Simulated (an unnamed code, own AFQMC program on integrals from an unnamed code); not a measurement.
# SiH2 (singlet): AFQMC on the coupled-cluster ladder, cc-pVDZ

Aim: compute SiH2 (singlet) with auxiliary-field quantum Monte Carlo on the same integrals as coupled cluster, and set the energies side by side.

Method: cc-pVDZ, frozen cores; program: unnamed code, Gaussian basis, and an in-house AFQMC program on its integrals; all values are calculated.

Plan: Full CI; PBE (unrestricted); CCSD(T) on RHF; r2SCAN (unrestricted); PBE0 (unrestricted); Full CI; B3LYP (unrestricted); wB97M-V (unrestricted); CCSDT(Q) on RHF; B2PLYP (unrestricted); CCSDTQ on RHF; CCSD(T) on RHF; CCSD(T) on RHF; PBE (unrestricted); r2SCAN (unrestricted); PBE0 (unrestricted); B3LYP (unrestricted); wB97M-V (unrestricted); B2PLYP (unrestricted); Phaseless AFQMC, CISD trial on RHF; Free-projection AFQMC, first-order trial on RHF; UHF; CCSD(T) on UHF; Full CI; CCSDT(Q) on UHF; CCSDTQ on UHF; Phaseless AFQMC, CISD trial on UHF; Free-projection AFQMC, first-order trial on UHF.

1 further run of the same task is left out (it didn't finish). Runs told in other sessions of the task aren't counted.

## (1) What is computed

The geometry is a PBE0/def2-TZVP stationary point (not a proven minimum) of the parent state, kept for this charge and spin.

3 atoms, charge 0, spin multiplicity 1.

Atoms are counted from 1 here; the program's logs count them from 0.

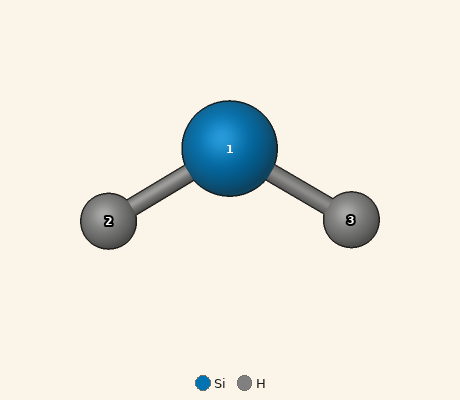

The geometry (silicon blue, hydrogen grey); atoms are numbered from 1 in the order of the file.

## (2) Full CI

in.yaml reads:

```yaml
crystal:
  periodic: [false, false, false]
  atoms:
    - {symbol: Si, position_ang: [0.000000, -0.050740, 0.000000]}
    - {symbol: H, position_ang: [0.000000, 0.706913, -1.278374]}
    - {symbol: H, position_ang: [0.000000, 0.706912, 1.278374]}
basis:
  gaussian: {orbitals: cc-pVDZ}
correlation: {method: fci, electrons: outside_noble_gas}
```

On the command line:

```bash
dft run in.yaml --threads 1 --pin off --events-out ev --progress --plain --max-ram 24576MiB --backend cuda --devices 0, --max-vram 18GiB
```

Standard output (excerpt; [...] marks lines left out):

```text
Functional definition: HF
  name "HF"
  cite "Fock, Z. Phys. 61, 126 (1930) doi:10.1007/BF01340294"
  parent pbe
[...]
507 factors; integrals over basis functions are off by at most 1.6e-7 eV
[...]
mean field -7891.33806955 eV, -290.0013251149 hartree, gradient 1.8e-6 eV, S^2 0.000000; 0 other end points of the search recorded, 0 dependent functions left out; unrestricted orbitals would lower it
[...]
5 core orbitals not correlated: weight in the atoms' cores, before any rotation towards them, 1.000 or more for the frozen orbitals, at most 0.000 for the correlated occupied ones
reference -7891.33806955 eV, -290.0013251149 hartree; 3, 3 occupied and 20, 20 virtual orbitals, 507 factors
state -7894.59655018 eV, -290.1210720692 hartree
Total energy: -7894.59655018 eV, -290.1210720692 hartree
```

Wall time 3.2 s (1 × NVIDIA H100 80GB HBM3 with 1 thread of AMD EPYC 7R13 (Zen 3), shared host); peak host memory 1.5 GiB.

From the report: 786,897 determinants, symmetry A1.

## (3) PBE (unrestricted)

Changes to in.yaml since step 2:

```diff
@@ -8,2 +8,4 @@
   gaussian: {orbitals: cc-pVDZ}
-correlation: {method: fci, electrons: outside_noble_gas}
+magnetization: {spin_polarized: true, initial_magnetization: 0}
+hamiltonian: {xc: {name: PBE}}
+output: {orbitals: {seedname: orbitals}}
```

On the command line:

```bash
dft run in.yaml --threads 1 --pin off --events-out ev --progress --plain --max-ram 8192MiB --backend cpu
```

Standard output (excerpt; [...] marks lines left out):

```text
Functional definition: PBE
  name "PBE"
  cite "Perdew, Burke & Ernzerhof, Phys. Rev. Lett. 77, 3865 (1996) doi:10.1103/PhysRevLett.77.3865"
  parent pbe
[...]
271 factors; integrals over basis functions are off by at most 1.2e-3 eV
[...]
mean field -7903.05562900 eV, -290.4319374824 hartree, gradient 2.9e-5 eV, S^2 0.473669; 6 other end points of the search recorded, 0 dependent functions left out
reference -7903.05565627 eV, -290.4319384846 hartree; 8, 8 occupied and 20, 20 virtual orbitals, 271 factors
Total energy: -7903.05565627 eV, -290.4319384846 hartree
```

Run time: 0.85 s. Hardware: 1 thread of AMD EPYC 7R13 (Zen 3), shared host; peak memory 1.5 GiB.

From the report: ⟨S²⟩ of the determinant 0.474 (pure singlet: 0.00).

## (4) CCSD(T) on RHF

Changes to in.yaml since step 3:

```diff
@@ -8,4 +8,3 @@
   gaussian: {orbitals: cc-pVDZ}
-magnetization: {spin_polarized: true, initial_magnetization: 0}
-hamiltonian: {xc: {name: PBE}}
-output: {orbitals: {seedname: orbitals}}
+magnetization: {spin_polarized: false}
+correlation: {method: ccsd_t, electrons: outside_noble_gas, hamiltonian_folder: ham}
```

On the command line:

```bash
dft run in.yaml --threads 1 --pin off --events-out ev --progress --plain --max-ram 24576MiB --backend cuda --devices 0, --max-vram 18GiB
```

Standard output (excerpt; [...] marks lines left out):

```text
Functional definition: HF
  name "HF"
  cite "Fock, Z. Phys. 61, 126 (1930) doi:10.1007/BF01340294"
  parent pbe
[...]
271 factors; integrals over basis functions are off by at most 1.2e-3 eV
[...]
mean field -7891.33805313 eV, -290.0013245116 hartree, gradient 1.7e-6 eV, S^2 0.000000; 0 other end points of the search recorded, 0 dependent functions left out; unrestricted orbitals would lower it
[...]
reference -7891.33805313 eV, -290.0013245116 hartree; 3, 3 occupied and 20, 20 virtual orbitals, 271 factors
second order -2.38706779 eV of doubles, -0.00000000 eV of singles
cycle   1  -2.91545895 eV  change   -5.3e-1 eV  update   6.4e-2
[...]
cycle  11  -3.17313798 eV  change   -8.2e-7 eV  update   1.1e-6
perturbative correction -0.06350910 eV, -0.0023339163 hartree
Total energy: -7894.57470021 eV, -290.1202690977 hartree
```

Run time: 2.4 s. Hardware: 1 × NVIDIA H100 80GB HBM3 with 1 thread of AMD EPYC 7R13 (Zen 3), shared host; peak host memory 1.5 GiB.

From the report: correlation -3.2366 eV; T1 0.014; largest double amplitude 0.13.

This run also writes the integrals to the folder ham.

## (5) r2SCAN (unrestricted)

Changes to in.yaml since step 4:

```diff
@@ -8,3 +8,3 @@
   gaussian: {orbitals: cc-pVDZ}
-magnetization: {spin_polarized: false}
-correlation: {method: ccsd_t, electrons: outside_noble_gas, hamiltonian_folder: ham}
+magnetization: {spin_polarized: true, initial_magnetization: 0}
+hamiltonian: {xc: {name: r2SCAN}}
```

On the command line:

```bash
dft run in.yaml --threads 1 --pin off --events-out ev --progress --plain --max-ram 8192MiB --backend cpu
```

Standard output (excerpt; [...] marks lines left out):

```text
Functional definition: r2SCAN
  name "r2SCAN"
  cite "Furness, Kaplan, Ning, Perdew & Sun, J. Phys. Chem. Lett. 11, 8208 (2020) doi:10.1021/acs.jpclett.0c02405"
  cite "Furness, Kaplan, Ning, Perdew & Sun, J. Phys. Chem. Lett. 11, 9248 (2020) doi:10.1021/acs.jpclett.0c03077"
  parent r2scan
[...]
271 factors; integrals over basis functions are off by at most 1.2e-3 eV
[...]
mean field -7906.50037930 eV, -290.5585297208 hartree, gradient 2.3e-5 eV, S^2 0.627960; 6 other end points of the search recorded, 0 dependent functions left out
reference -7906.50038806 eV, -290.5585300428 hartree; 8, 8 occupied and 20, 20 virtual orbitals, 271 factors
Total energy: -7906.50038806 eV, -290.5585300428 hartree
```

Run time: 1.9 s. Hardware: 1 thread of AMD EPYC 7R13 (Zen 3), shared host; peak memory 1.5 GiB.

From the report: ⟨S²⟩ of the determinant 0.628 (pure singlet: 0.00). The determinant of r2SCAN (⟨S²⟩ 0.63) is far from a pure spin state, so its energy mixes those of several spin states; that is harmless only where they are near-degenerate.

## (6) PBE0 (unrestricted)

Changes to in.yaml since step 5:

```diff
@@ -9,2 +9,3 @@
 magnetization: {spin_polarized: true, initial_magnetization: 0}
-hamiltonian: {xc: {name: r2SCAN}}
+hamiltonian: {xc: {name: PBE0}}
+output: {orbitals: {seedname: orbitals}}
```

Same command.

Standard output (excerpt; [...] marks lines left out):

```text
Functional definition: PBE0
  name "PBE0"
  cite "Adamo & Barone, J. Chem. Phys. 110, 6158 (1999) doi:10.1063/1.478522"
  cite "Perdew, Burke & Ernzerhof, Phys. Rev. Lett. 77, 3865 (1996) doi:10.1103/PhysRevLett.77.3865"
  parent pbe
[...]
271 factors; integrals over basis functions are off by at most 1.2e-3 eV
[...]
mean field -7903.91826006 eV, -290.4636385890 hartree, gradient 2.1e-5 eV, S^2 0.506247; 5 other end points of the search recorded, 0 dependent functions left out
reference -7903.91828059 eV, -290.4636393436 hartree; 8, 8 occupied and 20, 20 virtual orbitals, 271 factors
Total energy: -7903.91828059 eV, -290.4636393436 hartree
```

Run time: 0.78 s. Hardware: 1 thread of AMD EPYC 7R13 (Zen 3), shared host; peak memory 1.5 GiB.

From the report: ⟨S²⟩ of the determinant 0.506 (pure singlet: 0.00). The determinant of PBE0 (⟨S²⟩ 0.51) is far from a pure spin state, so its energy mixes those of several spin states; that is harmless only where they are near-degenerate.

## (7) Full CI

in.yaml reads:

```yaml
hamiltonian:
  integrals:
    folder: ../ham
correlation: {method: fci}
```

On the command line:

```bash
dft run in.yaml --threads 1 --pin off --events-out ev --progress --plain --max-ram 24576MiB --backend cuda --devices 0, --max-vram 18GiB
```

Standard output:

```text
Functional definition: HF
  name "HF"
  cite "Fock, Z. Phys. 61, 126 (1930) doi:10.1007/BF01340294"
  parent pbe
  exchange = exact_x
  correlation = 0
reference -7891.33805313 eV, -290.0013245116 hartree; 3, 3 occupied and 20, 20 virtual orbitals, 271 factors
state -7894.59652668 eV, -290.1210712057 hartree
Total energy: -7894.59652668 eV, -290.1210712057 hartree
```

Run time: 1.6 s. Hardware: 1 × NVIDIA H100 80GB HBM3 with 1 thread of AMD EPYC 7R13 (Zen 3), shared host; peak host memory 1.5 GiB.

From the report: 786,897 determinants.

## (8) B3LYP (unrestricted)

in.yaml reads:

```yaml
crystal:
  periodic: [false, false, false]
  atoms:
    - {symbol: Si, position_ang: [0.000000, -0.050740, 0.000000]}
    - {symbol: H, position_ang: [0.000000, 0.706913, -1.278374]}
    - {symbol: H, position_ang: [0.000000, 0.706912, 1.278374]}
basis:
  gaussian: {orbitals: cc-pVDZ}
magnetization: {spin_polarized: true, initial_magnetization: 0}
hamiltonian: {xc: {name: B3LYP}}
```

On the command line:

```bash
dft run in.yaml --threads 1 --pin off --events-out ev --progress --plain --max-ram 8192MiB --backend cpu
```

Standard output (excerpt; [...] marks lines left out):

```text
Functional definition: B3LYP
  name "B3LYP"
  cite "Stephens, Devlin, Chabalowski & Frisch, J. Phys. Chem. 98, 11623 (1994) doi:10.1021/j100096a001"
  cite "Becke, Phys. Rev. A 38, 3098 (1988) doi:10.1103/PhysRevA.38.3098"
  cite "Lee, Yang & Parr, Phys. Rev. B 37, 785 (1988) doi:10.1103/PhysRevB.37.785"
  cite "Vosko, Wilk & Nusair, Can. J. Phys. 58, 1200 (1980) doi:10.1139/p80-159"
[...]
271 factors; integrals over basis functions are off by at most 1.2e-3 eV
[...]
mean field -7907.99951341 eV, -290.6136218834 hartree, gradient 1.5e-5 eV, S^2 0.371259; 4 other end points of the search recorded, 0 dependent functions left out
reference -7907.99969562 eV, -290.6136285792 hartree; 8, 8 occupied and 20, 20 virtual orbitals, 271 factors
Total energy: -7907.99969562 eV, -290.6136285792 hartree
```

Run time: 0.75 s. Hardware: 1 thread of AMD EPYC 7R13 (Zen 3), shared host; peak memory 1.5 GiB.

From the report: ⟨S²⟩ of the determinant 0.371 (pure singlet: 0.00).

## (9) wB97M-V (unrestricted)

Changes to in.yaml since step 8:

```diff
@@ -9,2 +9,3 @@
 magnetization: {spin_polarized: true, initial_magnetization: 0}
-hamiltonian: {xc: {name: B3LYP}}
+hamiltonian: {xc: {name: wB97M-V}}
+output: {orbitals: {seedname: orbitals}}
```

The command is unchanged.

Standard output (excerpt; [...] marks lines left out):

```text
Functional definition: wB97M-V
  name "wB97M-V"
  cite "Mardirossian & Head-Gordon, J. Chem. Phys. 144, 214110 (2016) doi:10.1063/1.4952647"
  cite "Becke, J. Chem. Phys. 107, 8554 (1997) doi:10.1063/1.475007"
  cite "Vydrov & Van Voorhis, J. Chem. Phys. 133, 244103 (2010) doi:10.1063/1.3521275"
  # Of w^i u^j: cxij and so on, Table III.
[...]
  gx(w, u) = 1 - cx + cx01*u + cx10*w
[...]
271 factors; integrals over basis functions are off by at most 1.2e-3 eV
103 factors; integrals over basis functions are off by at most 1.2e-5 eV
[...]
mean field -7906.54631383 eV, -290.5602177835 hartree, gradient 3.7e-6 eV, S^2 0.000000; 1 other end points of the search recorded, 0 dependent functions left out
reference -7906.54634329 eV, -290.5602188662 hartree; 8, 8 occupied and 20, 20 virtual orbitals, 271 factors
Total energy: -7906.54634329 eV, -290.5602188662 hartree
```

It took 1.7 s on 1 thread of AMD EPYC 7R13 (Zen 3), shared host; peak memory 1.5 GiB.

From the report: ⟨S²⟩ of the determinant 0.000 (pure singlet: 0.00).

## (10) CCSDT(Q) on RHF

Changes to in.yaml since step 9:

```diff
@@ -8,4 +8,3 @@
   gaussian: {orbitals: cc-pVDZ}
-magnetization: {spin_polarized: true, initial_magnetization: 0}
-hamiltonian: {xc: {name: wB97M-V}}
-output: {orbitals: {seedname: orbitals}}
+magnetization: {spin_polarized: false}
+correlation: {method: ccsdt_q, electrons: outside_noble_gas}
```

On the command line:

```bash
dft run in.yaml --threads 1 --pin off --events-out ev --progress --plain --max-ram 24576MiB --backend cuda --devices 0, --max-vram 18GiB
```

Standard output (excerpt; [...] marks lines left out):

```text
Functional definition: HF
  name "HF"
  cite "Fock, Z. Phys. 61, 126 (1930) doi:10.1007/BF01340294"
  parent pbe
[...]
507 factors; integrals over basis functions are off by at most 1.6e-7 eV
[...]
mean field -7891.33806955 eV, -290.0013251149 hartree, gradient 1.8e-6 eV, S^2 0.000000; 0 other end points of the search recorded, 0 dependent functions left out; unrestricted orbitals would lower it
[...]
reference -7891.33806955 eV, -290.0013251149 hartree; 3, 3 occupied and 20, 20 virtual orbitals, 507 factors
second order -2.38710410 eV of doubles, -0.00000000 eV of singles
cycle   1  -2.91547187 eV  change   -5.3e-1 eV  update   6.7e-2
[...]
cycle  14  -3.25498418 eV  change    1.8e-8 eV  update   1.9e-7
perturbative correction -0.00278975 eV, -0.0001025216 hartree
Total energy: -7894.59584348 eV, -290.1210460988 hartree
```

Run time: 2 s. Hardware: 1 × NVIDIA H100 80GB HBM3 with 1 thread of AMD EPYC 7R13 (Zen 3), shared host; peak host memory 1.5 GiB.

From the report: correlation -3.2578 eV; T1 0.014; largest double amplitude 0.16.

## (11) B2PLYP (unrestricted)

Changes to in.yaml since step 10:

```diff
@@ -8,3 +8,4 @@
   gaussian: {orbitals: cc-pVDZ}
-magnetization: {spin_polarized: false}
-correlation: {method: ccsdt_q, electrons: outside_noble_gas}
+magnetization: {spin_polarized: true, initial_magnetization: 0}
+hamiltonian: {xc: {name: B2PLYP}}
+correlation: {electrons: outside_noble_gas}
```

On the command line:

```bash
dft run in.yaml --threads 1 --pin off --events-out ev --progress --plain --max-ram 8192MiB --backend cpu
```

Standard output (excerpt; [...] marks lines left out):

```text
Functional definition: B2PLYP
  name "B2PLYP"
  cite "Grimme, J. Chem. Phys. 124, 034108 (2006) doi:10.1063/1.2148954"
  cite "Becke, Phys. Rev. A 38, 3098 (1988) doi:10.1103/PhysRevA.38.3098"
  cite "Lee, Yang & Parr, Phys. Rev. B 37, 785 (1988) doi:10.1103/PhysRevB.37.785"
[...]
271 factors; integrals over basis functions are off by at most 1.2e-3 eV
[...]
mean field -7903.06790995 eV, -290.4323887990 hartree, gradient 2.0e-6 eV, S^2 0.502933; 7 other end points of the search recorded, 0 dependent functions left out
5 core orbitals not correlated: weight in the atoms' cores, before any rotation towards them, 1.000 or more for the frozen orbitals, at most 0.000 for the correlated occupied ones
reference -7903.06802628 eV, -290.4323930738 hartree; 3, 3 occupied and 20, 20 virtual orbitals, 271 factors
second order -2.67446929 eV of doubles, -0.00000000 eV of singles
Total energy: -7903.79013299 eV, -290.4589300058 hartree
```

It took 0.91 s on 1 thread of AMD EPYC 7R13 (Zen 3), shared host; peak memory 1.5 GiB.

From the report: ⟨S²⟩ of the determinant 0.503 (pure singlet: 0.00). The determinant of B2PLYP (⟨S²⟩ 0.50) is far from a pure spin state, so its energy mixes those of several spin states; that is harmless only where they are near-degenerate.

## (12) CCSDTQ on RHF

Changes to in.yaml since step 11:

```diff
@@ -8,4 +8,3 @@
   gaussian: {orbitals: cc-pVDZ}
-magnetization: {spin_polarized: true, initial_magnetization: 0}
-hamiltonian: {xc: {name: B2PLYP}}
-correlation: {electrons: outside_noble_gas}
+magnetization: {spin_polarized: false}
+correlation: {method: ccsdtq, electrons: outside_noble_gas}
```

On the command line:

```bash
dft run in.yaml --threads 1 --pin off --events-out ev --progress --plain --max-ram 24576MiB --backend cuda --devices 0, --max-vram 18GiB
```

Standard output (excerpt; [...] marks lines left out):

```text
Functional definition: HF
  name "HF"
  cite "Fock, Z. Phys. 61, 126 (1930) doi:10.1007/BF01340294"
  parent pbe
[...]
507 factors; integrals over basis functions are off by at most 1.6e-7 eV
[...]
mean field -7891.33806955 eV, -290.0013251149 hartree, gradient 1.8e-6 eV, S^2 0.000000; 0 other end points of the search recorded, 0 dependent functions left out; unrestricted orbitals would lower it
5 core orbitals not correlated: weight in the atoms' cores, before any rotation towards them, 1.000 or more for the frozen orbitals, at most 0.000 for the correlated occupied ones
reference -7891.33806955 eV, -290.0013251149 hartree; 3, 3 occupied and 20, 20 virtual orbitals, 507 factors
second order -2.38710410 eV of doubles, -0.00000000 eV of singles
cycle   1  -2.91547187 eV  change   -5.3e-1 eV  update   6.7e-2
[...]
cycle  15  -3.25843661 eV  change    1.7e-8 eV  update   2.1e-7
Total energy: -7894.59650616 eV, -290.1210704517 hartree
```

Run time: 3 s. Hardware: 1 × NVIDIA H100 80GB HBM3 with 1 thread of AMD EPYC 7R13 (Zen 3), shared host; peak host memory 1.5 GiB.

From the report: correlation -3.2584 eV; T1 0.014; largest double amplitude 0.16.

## (13) CCSD(T) on RHF

Changes to in.yaml since step 12:

```diff
@@ -7,4 +7,4 @@
 basis:
-  gaussian: {orbitals: cc-pVDZ}
+  gaussian: {orbitals: def2-TZVPP}
 magnetization: {spin_polarized: false}
-correlation: {method: ccsdtq, electrons: outside_noble_gas}
+correlation: {method: ccsd_t, electrons: outside_noble_gas}
```

Same command.

Standard output (excerpt; [...] marks lines left out):

```text
Functional definition: HF
  name "HF"
  cite "Fock, Z. Phys. 61, 126 (1930) doi:10.1007/BF01340294"
  parent pbe
[...]
395 factors; integrals over basis functions are off by at most 5.8e-4 eV
[...]
mean field -7891.57381953 eV, -290.0099887667 hartree, gradient 1.5e-6 eV, S^2 0.000000; 0 other end points of the search recorded, 0 dependent functions left out; unrestricted orbitals would lower it
[...]
reference -7891.57381953 eV, -290.0099887667 hartree; 3, 3 occupied and 62, 62 virtual orbitals, 395 factors
second order -2.97004277 eV of doubles, -0.00000000 eV of singles
cycle   1  -3.47810286 eV  change   -5.1e-1 eV  update   6.4e-2
[...]
cycle  11  -3.73481037 eV  change    1.4e-7 eV  update   2.2e-6
perturbative correction -0.10367690 eV, -0.0038100559 hartree
Total energy: -7895.41230679 eV, -290.1510505720 hartree
```

It took 2.4 s on 1 × NVIDIA H100 80GB HBM3 with 1 thread of AMD EPYC 7R13 (Zen 3), shared host; peak host memory 1.5 GiB.

From the report: correlation -3.8385 eV; T1 0.014; largest double amplitude 0.12.

## (14) CCSD(T) on RHF

Changes to in.yaml since step 13:

```diff
@@ -7,3 +7,3 @@
 basis:
-  gaussian: {orbitals: def2-TZVPP}
+  gaussian: {orbitals: "def2-QZVPP.json"}
 magnetization: {spin_polarized: false}
```

Same command.

Standard output (excerpt; [...] marks lines left out):

```text
Functional definition: HF
  name "HF"
  cite "Fock, Z. Phys. 61, 126 (1930) doi:10.1007/BF01340294"
  parent pbe
[...]
752 factors; integrals over basis functions are off by at most 7.4e-4 eV
[...]
mean field -7891.81584917 eV, -290.0188831921 hartree, gradient 5.6e-6 eV, S^2 0.000000; 0 other end points of the search recorded, 0 dependent functions left out; unrestricted orbitals would lower it
[...]
reference -7891.81584917 eV, -290.0188831921 hartree; 3, 3 occupied and 122, 122 virtual orbitals, 752 factors
second order -3.17542447 eV of doubles, -0.00000000 eV of singles
cycle   1  -3.62487458 eV  change   -4.5e-1 eV  update   6.3e-2
[...]
cycle  11  -3.87735772 eV  change   -3.4e-7 eV  update   3.2e-6
perturbative correction -0.11567149 eV, -0.0042508487 hartree
Total energy: -7895.80887838 eV, -290.1656243090 hartree
```

It took 3.2 s on 1 × NVIDIA H100 80GB HBM3 with 1 thread of AMD EPYC 7R13 (Zen 3), shared host; peak host memory 1.5 GiB.

From the report: correlation -3.9930 eV; T1 0.015; largest double amplitude 0.11.

## (15) PBE (unrestricted)

in.yaml reads:

```yaml
crystal:
  periodic: [false, false, false]
  atoms:
    - {symbol: Si, position_ang: [0.000000, -0.050740, 0.000000]}
    - {symbol: H, position_ang: [0.000000, 0.706913, -1.278374]}
    - {symbol: H, position_ang: [0.000000, 0.706912, 1.278374]}
basis:
  gaussian: {orbitals: def2-TZVP}
magnetization: {spin_polarized: true, initial_magnetization: 0}
hamiltonian: {xc: {name: PBE}}
output: {orbitals: {seedname: orbitals}}
```

On the command line:

```bash
dft run in.yaml --threads 1 --pin off --events-out ev --progress --plain --max-ram 8192MiB --backend cpu
```

Standard output (excerpt; [...] marks lines left out):

```text
Functional definition: PBE
  name "PBE"
  cite "Perdew, Burke & Ernzerhof, Phys. Rev. Lett. 77, 3865 (1996) doi:10.1103/PhysRevLett.77.3865"
  parent pbe
[...]
340 factors; their error is unknown
[...]
mean field -7903.35544206 eV, -290.4429554090 hartree, gradient 1.9e-5 eV, S^2 0.458478; 8 other end points of the search recorded, 0 dependent functions left out
reference -7903.35547270 eV, -290.4429565351 hartree; 8, 8 occupied and 41, 41 virtual orbitals, 340 factors
Total energy: -7903.35547270 eV, -290.4429565351 hartree
```

Run time: 1.4 s. Hardware: 1 thread of AMD EPYC 7R13 (Zen 3), shared host; peak memory 1.5 GiB.

From the report: ⟨S²⟩ of the determinant 0.458 (pure singlet: 0.00).

(Part 1 of 3 ends here.)
